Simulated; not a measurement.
# Single-point calculation of CF₃Si (charge +1)

System: CF₃Si, charge +1.
Method: RKS r2SCAN-D4/def2-TZVPP.

The geometry comes from this level: PBE0-D4/def2-TZVP.

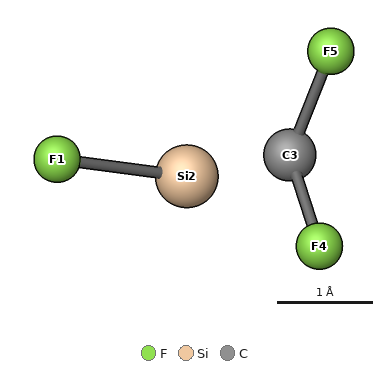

*The input geometry (ball-and-stick view, seen at a tilt; atoms are numbered from 1 in the order of the input).*

### Input file
```yaml
crystal:
  periodic: [false, false, false]
  atoms:
    - {symbol: F, position_ang: [-1.895685, -0.563331, 0.275644]}
    - {symbol: Si, position_ang: [-1.134336, -0.424899, -1.091092]}
    - {symbol: C, position_ang: [0.720371, 0.159080, 0.026192]}
    - {symbol: F, position_ang: [1.596478, -0.653603, 0.407413]}
    - {symbol: F, position_ang: [1.042080, 1.344152, 0.282053]}
basis:
  gaussian: {orbitals: def2-TZVPP}
total_charge: 1
hamiltonian: {xc: r2scan, dispersion: d4}
```

Machine: 2 threads of Intel Xeon @ 2.50GHz, 31 GiB of memory available, shared host.

Command:
```bash
dft run in.yaml --threads 2 --pin off --events-out ev --progress --plain --max-ram 4352MiB
```

### Log
```
Functional definition: r2SCAN
  name "r2SCAN"
  cite "Furness, Kaplan, Ning, Perdew & Sun, J. Phys. Chem. Lett. 11, 8208 (2020) doi:10.1021/acs.jpclett.0c02405"
  cite "Furness, Kaplan, Ning, Perdew & Sun, J. Phys. Chem. Lett. 11, 9248 (2020) doi:10.1021/acs.jpclett.0c03077"
  parent r2scan
  parameter k0 = 0.174
  parameter k1 = 0.065
  parameter a1 = 4.9479
  exchange = r2scan_x(k0 = k0, k1 = k1, a1 = a1)
  correlation = r2scan_c
936 factors; their error is unknown
mean field evaluation 1: about -17044.1517 eV, gradient 8.7e1 eV
mean field evaluation 2: about -16965.5280 eV, gradient 2.2e2 eV
mean field evaluation 4: about -17054.9347 eV, gradient 1.8e1 eV
mean field evaluation 8: about -17055.3612 eV, gradient 7.2e-2 eV
mean field evaluation 16: about -17055.3407 eV, gradient 7.3e-5 eV
mean field -17055.34074027 eV, -626.7722116798 hartree, gradient 7.3e-5 eV, S^2 0.000000; 0 other end points of the search recorded, 0 dependent functions left out
reference -17055.34074781 eV, -626.7722119567 hartree; 23, 23 occupied and 143, 143 virtual orbitals, 936 factors
Total energy: -17055.36013067 eV, -626.7729242639 hartree
```

### Key numbers

```csv
quantity,value
outcome,converged
total energy,−17055.3601 eV
mean-field energy,−17055.3407 eV
dispersion energy,−0.0194 eV
SCF solution under orbital rotations,stable
wall time,2.8 s (CPU time 5.1 s)
peak memory,0.2 GiB
```
